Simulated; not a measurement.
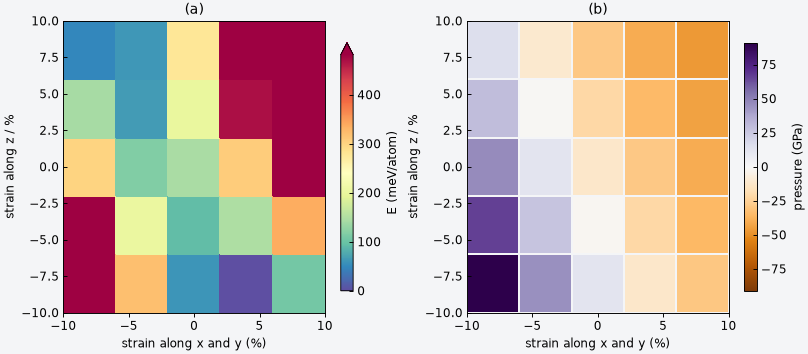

W (Fm-3m, No. 225; 1 atom in the cell). 
- The cell is strained homogeneously, by one strain along x and y and another along z, with fractional coordinates fixed (x, y and z along the cube axes).
- Coordinates scanned: (1) strain along x and y; (2) strain along z.
- The grid has 5 × 5 points.
- Points are written as (first, second).
- Energies are in meV/atom, from the lowest grid point.
- The reference cell is the one listed in the database, not relaxed at this level.
- These are results of DFT PBEsol, scalar-relativistic, plane waves, PAW, not measurements. Settings: cutoff 420 eV, k-mesh 20×20×20, gaussian smearing 0.15 eV, no spin polarisation.

Panel (a) is the energy; panel (b) is the computed pressure, in GPa.

In the figure: one coloured cell a grid point, one colour for all values above the top of the scale.

Q: How does the pressure vary over the map, and what is it at the lowest grid point?

A: It runs from −47 GPa at (8 %, 8 %) to 91 GPa at (−8 %, −8 %). At the lowest grid point, (4 %, −8 %), it is −12 GPa. That point lies on the edge of the scan.
